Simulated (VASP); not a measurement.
# AgI: what each functional gives, and what it costs, part 2 of 5

How does the gap of AgI depend on the functional? LASPH is on for some levels and off for others; the table marks which. The start is a cell from a database of measured crystal structures.

VASP 6.6.1, plane waves and PAW; the level of theory is named at each step.

Still holding for the runs below: Spin-orbit coupling is off here; with elements this heavy it splits and shifts levels by tenths of an eV or more.

So far, least gap on mesh and path (eV): step 2 (bands, level LDA, k 4×4×4) 1.07; step 3 (bands, level PBE, k 4×4×4) 1.34.

The database entry behind the starting cell differs from later determinations by our own check (about 0.3 % short), so it need not match the best structure at ambient conditions.

### 4. Bands with TB-mBJ, k 4×4×4

This step: TB-mBJ; plane waves and PAW (Ag, I) (VASP 6.6.1).

TB-mBJ is a local potential fitted to gaps: it costs far less than a hybrid but gives no energy.

INCAR

```
SYSTEM = AgI
PREC = Accurate
ENCUT = 400
EDIFF = 1E-06
NELM = 150
ISMEAR = 0
SIGMA = 0.02
LREAL = .FALSE.
ALGO = Normal
METAGGA = MBJ
LASPH = .TRUE.
NBANDS = 21
LORBIT = 11
LWAVE = .FALSE.
LCHARG = .FALSE.
KPAR = 4
```

POSCAR

```
AgI
1.0
    0.0000000000      3.2365000000      3.2365000000
    3.2365000000      0.0000000000      3.2365000000
    3.2365000000      3.2365000000      0.0000000000
Ag I
1 1
Direct
    0.0000000000      0.0000000000      0.0000000000
    0.2500000000      0.2500000000      0.2500000000
```

KPOINTS

```
Automatic mesh
0
Gamma
4 4 4
0 0 0
```

KPOINTS_OPT

```
Line mode
16
Line-mode
Reciprocal
  0.00000000   0.00000000   0.00000000 GAMMA
  0.50000000   0.00000000   0.50000000 X

  0.50000000   0.00000000   0.50000000 X
  0.50000000   0.25000000   0.75000000 W

  0.50000000   0.25000000   0.75000000 W
  0.37500000   0.37500000   0.75000000 K

  0.37500000   0.37500000   0.75000000 K
  0.00000000   0.00000000   0.00000000 GAMMA

  0.00000000   0.00000000   0.00000000 GAMMA
  0.50000000   0.50000000   0.50000000 L

  0.50000000   0.50000000   0.50000000 L
  0.62500000   0.25000000   0.62500000 U

  0.62500000   0.25000000   0.62500000 U
  0.50000000   0.25000000   0.75000000 W

  0.50000000   0.25000000   0.75000000 W
  0.50000000   0.50000000   0.50000000 L

  0.50000000   0.50000000   0.50000000 L
  0.37500000   0.37500000   0.75000000 K

  0.62500000   0.25000000   0.62500000 U
  0.50000000   0.00000000   0.50000000 X
```

The projector-augmented-wave data sets are Ag and I (PBE family, release 64).

Launch:

```sh
mpirun -np 4 vasp_std
```

Numbers of over 12 decimals in the logs are rounded to 6 here.

Log:

```text
[banner, memory and clock lines left out]
running    4 mpi-ranks, on    1 nodes
[...]
[... a notice as in an earlier step ...]

 LDA part: xc-table for (None), standard interpolation
 POSCAR, INCAR and KPOINTS ok, starting setup
[...]
entering main loop
       N       E                     dE             d eps       ncg     rms          rms(c)
DAV:   1     0.677022536703E+03    0.67702E+03   -0.62721E+03   352   0.573E+02
DAV:   2     0.597664561051E+03   -0.79358E+02   -0.74299E+02   376   0.146E+02
DAV:   3     0.594838434251E+03   -0.28261E+01   -0.28128E+01   406   0.271E+01
DAV:   4     0.594803612192E+03   -0.34822E-01   -0.34817E-01   401   0.315E+00
[...]
DAV:  44     0.596579183148E+03   -0.30936E-05   -0.19805E-11   213   0.282E-05    0.550E-05
DAV:  45     0.596579184448E+03    0.12991E-05   -0.34100E-12   208   0.194E-05    0.367E-05
DAV:  46     0.596579184201E+03   -0.24685E-06    0.48347E-12   213   0.870E-06
   1 F= 0.59657918E+03 E0= 0.59657918E+03  d E =-.890822E-17
 Start KPOINTS_OPT (optional k-point list driver)
k-point batch [1-8\160]
       N       E                     dE             ncg
DAV:   1     0.757431474861E+03    0.72859E+02      336
DAV:   2     0.562340158392E+02   -0.70120E+03      386
DAV:   3     0.309158551610E+02   -0.25318E+02      396
DAV:   4     0.306215847506E+02   -0.29427E+00      454
DAV:   5     0.306143153898E+02   -0.72694E-02      411
DAV:   6     0.306139681607E+02   -0.34723E-03      489
DAV:   7     0.306139581972E+02   -0.99634E-05      339
DAV:   8     0.306139576646E+02   -0.53267E-06      302
[...]
k-point batch [153-160\160]
       N       E                     dE             ncg
DAV:   1     0.664112115799E+03   -0.33097E+04      344
DAV:   2    -0.118074742064E-01   -0.66412E+03      376
DAV:   3    -0.211372938065E+02   -0.21125E+02      404
DAV:   4    -0.214003074165E+02   -0.26301E+00      391
DAV:   5    -0.214091906832E+02   -0.88833E-02      427
DAV:   6    -0.214096067086E+02   -0.41603E-03      455
DAV:   7    -0.214096207301E+02   -0.14021E-04      419
DAV:   8    -0.214096214783E+02   -0.74824E-06      292
```

Run time: 87 s. Hardware: 4 MPI ranks of Intel Xeon Platinum 8488C (Sapphire Rapids), shared host; peak memory 0.71 GiB.

From OUTCAR (step 4):

```text
  Total      -12.3460098    -12.3460098    -12.3460098      0.0000000     -0.0000000      0.0000000
  in kB     -291.7295155   -291.7295155   -291.7295155      0.0000000     -0.0000000      0.0000000
  external PRESSURE =    -291.7295155 kB  Pullay stress =       0.0000000 kB

 POSITION                                       TOTAL-FORCE (eV/Angst)
 -----------------------------------------------------------------------------------
      0.00000      0.00000      0.00000        -0.000000     -0.000000     -0.000000
      1.61825      1.61825      1.61825         0.000000      0.000000      0.000000
 -----------------------------------------------------------------------------------
    total drift:                               -0.000004     -0.000004     -0.000004

  FREE ENERGIE OF THE ION-ELECTRON SYSTEM (eV)
  ---------------------------------------------------
  free  energy   TOTEN  =       596.5791842007 eV

  energy  without entropy=      596.5791842007  energy(sigma->0) =      596.57918420

[... 2 parts as in an earlier step ...]

[... 1 further part left out ...]
[key lines of the parts left out:]
E-fermi :   3.7893
```

This functional is a potential without an energy, so its energies, forces and stress mean nothing and are not read. The PAW data sets were made with PBE, which is usual practice but a small mismatch for other functionals.

Electronic bands along the path, in eV, zero at the valence-band top; v1 is the highest filled band, c1 the lowest empty one:

| point | v4 | v3 | v2 | v1 | c1 | c2 | c3 | c4 |
| --- | --- | --- | --- | --- | --- | --- | --- | --- |
| Γ | -2.74 | 0.00 | 0.00 | 0.00 | 2.72 | 6.53 | 6.53 | 6.53 |
| X | -2.61 | -2.25 | -1.62 | -1.62 | 4.59 | 4.68 | 9.57 | 10.67 |
| W | -2.51 | -2.45 | -1.90 | -1.43 | 5.57 | 6.00 | 7.37 | 7.82 |
| K | -2.70 | -2.48 | -1.74 | -1.28 | 4.85 | 5.82 | 8.48 | 8.68 |
| Γ | -2.74 | 0.00 | 0.00 | 0.00 | 2.72 | 6.53 | 6.53 | 6.53 |
| L | -2.71 | -2.61 | -0.65 | -0.65 | 3.86 | 6.91 | 6.91 | 8.38 |
| U | -2.70 | -2.48 | -1.74 | -1.28 | 4.85 | 5.82 | 8.48 | 8.68 |
| W | -2.51 | -2.45 | -1.90 | -1.43 | 5.57 | 6.00 | 7.37 | 7.82 |
| L | -2.71 | -2.61 | -0.65 | -0.65 | 3.86 | 6.91 | 6.91 | 8.38 |
| K | -2.70 | -2.48 | -1.74 | -1.28 | 4.85 | 5.82 | 8.48 | 8.68 |
| jump to U | -2.70 | -2.48 | -1.74 | -1.28 | 4.85 | 5.82 | 8.48 | 8.68 |
| X | -2.61 | -2.25 | -1.62 | -1.62 | 4.59 | 4.68 | 9.57 | 10.67 |

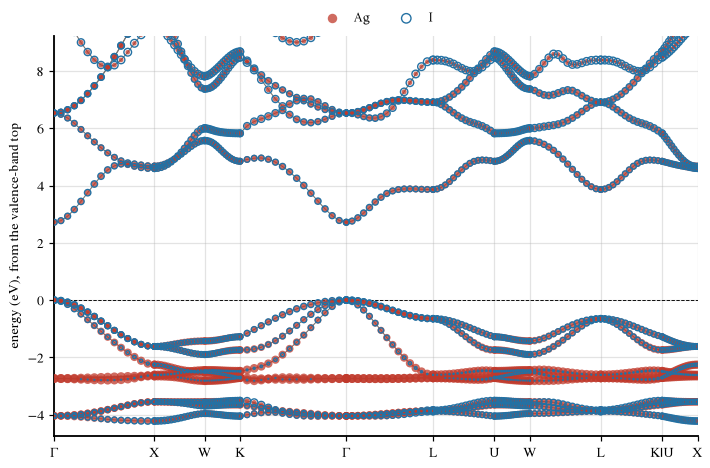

Electronic bands along the path; dots are coloured as in the legend, and their area grows with the weight.

The gap is 2.72 eV, direct at Γ. Against LDA that is +1.65 eV; this run took 2.5 times the core time.

### 5. Bands with AM05, k 4×4×4

This step: AM05; plane waves and PAW (Ag, I) (VASP 6.6.1).

AM05 is built from the electron gas and the surface model, and does well on lattice constants.

INCAR: that of step 4 with these lines changed.

```diff
@@ -4,3 +4,3 @@
 EDIFF = 1E-06
-NELM = 150
+NELM = 100
 ISMEAR = 0
@@ -9,4 +9,3 @@
 ALGO = Normal
-METAGGA = MBJ
-LASPH = .TRUE.
+GGA = AM
 NBANDS = 21
```

POSCAR is that of step 4.

KPOINTS is that of step 4.

KPOINTS_OPT is that of step 4.

Launch:

```sh
mpirun -np 4 vasp_std
```

Log:

```text
[banner, memory and clock lines left out]
running    4 mpi-ranks, on    1 nodes
[...]
[... a notice as in an earlier step ...]

 LDA part: xc-table for (Slater+PW92), standard interpolation
 POSCAR, INCAR and KPOINTS ok, starting setup
[...]
entering main loop
       N       E                     dE             d eps       ncg     rms          rms(c)
DAV:   1     0.764184450702E+02    0.76418E+02   -0.63776E+03   360   0.573E+02
DAV:   2    -0.201869486901E+01   -0.78437E+02   -0.73461E+02   381   0.146E+02
DAV:   3    -0.499733034295E+01   -0.29786E+01   -0.29645E+01   406   0.277E+01
DAV:   4    -0.504584647759E+01   -0.48516E-01   -0.48509E-01   442   0.350E+00
[...]
DAV:  10    -0.493540252910E+01   -0.94160E-04   -0.41494E-05   371   0.432E-02    0.177E-02
DAV:  11    -0.493545938960E+01   -0.56860E-04   -0.74144E-05   351   0.424E-02    0.152E-02
DAV:  12    -0.493545889460E+01    0.49501E-06   -0.15015E-06   401   0.877E-03
   1 F= -.49354589E+01 E0= -.49354589E+01  d E =-.745372E-30
 Start KPOINTS_OPT (optional k-point list driver)
k-point batch [1-8\160]
       N       E                     dE             ncg
DAV:   1     0.603288685999E+03   -0.81284E+02      360
DAV:   2    -0.470201505295E+02   -0.65031E+03      386
DAV:   3    -0.703364134672E+02   -0.23316E+02      396
DAV:   4    -0.706717072778E+02   -0.33529E+00      457
DAV:   5    -0.706742019594E+02   -0.24947E-02      411
DAV:   6    -0.706742787575E+02   -0.76798E-04      446
DAV:   7    -0.706742814332E+02   -0.26757E-05      363
DAV:   8    -0.706742815431E+02   -0.10991E-06      297
[...]
k-point batch [153-160\160]
       N       E                     dE             ncg
DAV:   1     0.538423297864E+03   -0.34354E+04      352
DAV:   2    -0.108522446489E+03   -0.64695E+03      376
DAV:   3    -0.131236361016E+03   -0.22714E+02      396
DAV:   4    -0.131624130508E+03   -0.38777E+00      447
DAV:   5    -0.131626801058E+03   -0.26706E-02      427
DAV:   6    -0.131626884376E+03   -0.83318E-04      448
DAV:   7    -0.131626884729E+03   -0.35266E-06      387
```

Wall time 35 s (4 MPI ranks); peak memory 0.68 GiB.

From OUTCAR (step 5):

```text
  Total        0.1500602      0.1500602      0.1500602     -0.0000000      0.0000000     -0.0000000
  in kB        3.5458400      3.5458400      3.5458400     -0.0000000      0.0000000     -0.0000000
  external PRESSURE =       3.5458400 kB  Pullay stress =       0.0000000 kB

 POSITION                                       TOTAL-FORCE (eV/Angst)
 -----------------------------------------------------------------------------------
      0.00000      0.00000      0.00000        -0.000000     -0.000000     -0.000000
      1.61825      1.61825      1.61825         0.000000      0.000000      0.000000
 -----------------------------------------------------------------------------------
    total drift:                                0.000000      0.000000      0.000000

  FREE ENERGIE OF THE ION-ELECTRON SYSTEM (eV)
  ---------------------------------------------------
  free  energy   TOTEN  =        -4.9354588946 eV

  energy  without entropy=       -4.9354588946  energy(sigma->0) =       -4.93545889

[... 2 parts as in an earlier step ...]

[... 1 further part left out ...]
[key lines of the parts left out:]
E-fermi :   3.3586
```

Electronic bands along the path, in eV, zero at the valence-band top; v1 is the highest filled band, c1 the lowest empty one:

| point | v4 | v3 | v2 | v1 | c1 | c2 | c3 | c4 |
| --- | --- | --- | --- | --- | --- | --- | --- | --- |
| Γ | -3.14 | 0.00 | 0.00 | 0.00 | 1.32 | 5.70 | 5.70 | 5.70 |
| X | -3.01 | -2.66 | -1.82 | -1.82 | 3.62 | 3.82 | 8.58 | 9.66 |
| W | -2.91 | -2.81 | -2.18 | -1.67 | 4.74 | 5.25 | 6.38 | 7.11 |
| K | -3.10 | -2.85 | -2.04 | -1.45 | 3.92 | 5.01 | 7.73 | 8.03 |
| Γ | -3.14 | 0.00 | 0.00 | 0.00 | 1.32 | 5.70 | 5.70 | 5.70 |
| L | -3.10 | -2.98 | -0.74 | -0.74 | 2.73 | 6.21 | 6.21 | 7.29 |
| U | -3.10 | -2.85 | -2.04 | -1.45 | 3.92 | 5.01 | 7.73 | 8.03 |
| W | -2.91 | -2.81 | -2.18 | -1.67 | 4.74 | 5.25 | 6.38 | 7.11 |
| L | -3.10 | -2.98 | -0.74 | -0.74 | 2.73 | 6.21 | 6.21 | 7.29 |
| K | -3.10 | -2.85 | -2.04 | -1.45 | 3.92 | 5.01 | 7.73 | 8.03 |
| jump to U | -3.10 | -2.85 | -2.04 | -1.45 | 3.92 | 5.01 | 7.73 | 8.03 |
| X | -3.01 | -2.66 | -1.82 | -1.82 | 3.62 | 3.82 | 8.58 | 9.66 |

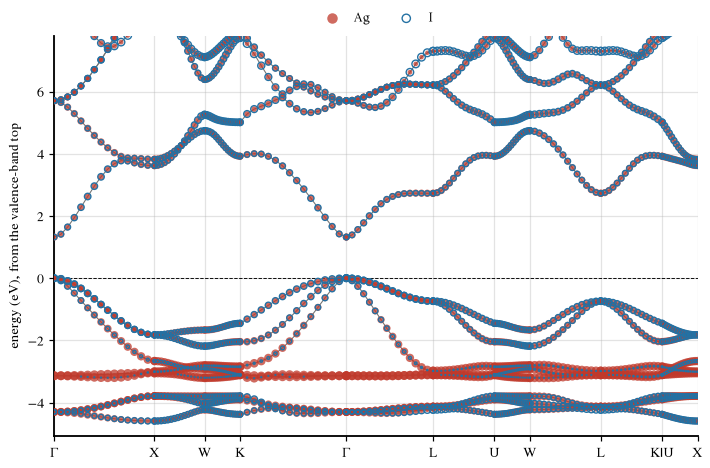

Electronic bands along the path; dots are coloured as in the legend, and their area grows with the weight.

The gap is 1.32 eV, direct at Γ. Against LDA that is +0.25 eV; the cost is about the same.

### 6. Starting orbitals for the hybrid with PBE, k 4×4×4

This step: PBE; plane waves and PAW (Ag, I) (VASP 6.6.1).

A hybrid converges badly from random orbitals, so a cheap semilocal run writes a WAVECAR on the same mesh first.

INCAR

```
SYSTEM = AgI
PREC = Accurate
ENCUT = 400
EDIFF = 1E-05
NELM = 100
ISMEAR = 0
SIGMA = 0.02
LREAL = .FALSE.
ALGO = Normal
GGA = PE
NBANDS = 15
LORBIT = 11
LWAVE = .TRUE.
LCHARG = .FALSE.
KPAR = 4
```

POSCAR is that of step 5.

KPOINTS is that of step 5.

Launch:

```sh
mpirun -np 4 vasp_std
```

Log:

```text
[... set-up lines as in an earlier step ...]
 entering main loop
       N       E                     dE             d eps       ncg     rms          rms(c)
DAV:   1     0.776120229007E+02    0.77612E+02   -0.68479E+03   256   0.826E+02
DAV:   2    -0.212986679510E+01   -0.79742E+02   -0.75478E+02   289   0.178E+02
DAV:   3    -0.478711875980E+01   -0.26573E+01   -0.26511E+01   296   0.352E+01
DAV:   4    -0.483239304987E+01   -0.45274E-01   -0.45272E-01   360   0.416E+00
DAV:   5    -0.483250855690E+01   -0.11551E-03   -0.11551E-03   331   0.201E-01    0.528E+00
DAV:   6    -0.474063811084E+01    0.91870E-01   -0.26811E-01   247   0.742E+00    0.398E+00
DAV:   7    -0.473965685121E+01    0.98126E-03   -0.48451E-02   275   0.132E+00    0.171E+00
DAV:   8    -0.473988218284E+01   -0.22533E-03   -0.26277E-03   268   0.471E-01    0.272E-01
DAV:   9    -0.474009748504E+01   -0.21530E-03   -0.43354E-04   268   0.245E-01    0.614E-02
DAV:  10    -0.474014301092E+01   -0.45526E-04   -0.28095E-05   281   0.544E-02    0.222E-02
DAV:  11    -0.474018327710E+01   -0.40266E-04   -0.57665E-05   254   0.549E-02    0.170E-02
DAV:  12    -0.474018252983E+01    0.74727E-06   -0.22523E-06   225   0.163E-02
   1 F= -.47401825E+01 E0= -.47401825E+01  d E =-.624756E-25
 writing wavefunctions
```

Wall time 4.8 s (4 MPI ranks); peak memory 0.63 GiB; 16 s of CPU time.

Parts of OUTCAR (step 6):

```text
   k-points           NKPTS =      8   k-points in BZ     NKDIM =      8   number of bands    NBANDS=     15

   NELECT =      18.0000    total number of electrons

 E-fermi :   3.3979

 k-point     1 :       0.0000    0.0000    0.0000
  band No.  band energies     occupation
    ...
      5       0.1311      2.00000
      6       0.1311      2.00000
      7       3.2558      2.00000
      8       3.2558      2.00000
      9       3.2558      2.00000
     10       4.5933      0.00000
     11       8.9821      0.00000
     12       8.9821      0.00000
     13       8.9821      0.00000
     14      12.1951      0.00000
    ...

  Total        0.9388581      0.9388581      0.9388581      0.0000000      0.0000000     -0.0000000
  in kB       22.1847073     22.1847073     22.1847073      0.0000000      0.0000000     -0.0000000
  external PRESSURE =      22.1847073 kB  Pullay stress =       0.0000000 kB

 POSITION                                       TOTAL-FORCE (eV/Angst)
 -----------------------------------------------------------------------------------
      0.00000      0.00000      0.00000        -0.000000      0.000000     -0.000000
      1.61825      1.61825      1.61825         0.000000     -0.000000      0.000000
 -----------------------------------------------------------------------------------
    total drift:                                0.000000      0.000000      0.000000

  FREE ENERGIE OF THE ION-ELECTRON SYSTEM (eV)
  ---------------------------------------------------
  free  energy   TOTEN  =        -4.7401825298 eV

  energy  without entropy=       -4.7401825298  energy(sigma->0) =       -4.74018253

[... 8 parts as in an earlier step ...]

[... 8 further parts left out ...]
```

The gap is read on the k-mesh alone, so it is an upper bound where the band edges lie off the mesh.

A gap read on the k-mesh alone can miss the band edges.

Numbers from this step:

```
bands                          : 15
free energy (TOTEN)            : -4.740 eV
Fermi energy                   : 3.398 eV
pressure                       : 2.218 GPa
gap on the k-mesh              : 1.338 eV
least direct gap on the k-mesh : 1.338 eV
```

(Continued in part 3 of 5.)

[Lines on the potential files, build, host, timing and source positions are cut from VASP's logs without a mark.]

[Logs are printed without paths, hosts, clocks, repeated set-up lines and the standing remarks that a program may print on its own settings, such as how far it seeks lower states.]

[Hosts, paths, dates, database ids (printed as entryN), source tags and the programs' standing remarks are cut or masked in the printed files.]

[A measured line is paired with the nearest computed mode of its activity, which favours agreement.]

[In band tables of VASP the shares of atoms and orbitals are scaled to a sum of 1 inside the atoms' spheres.]
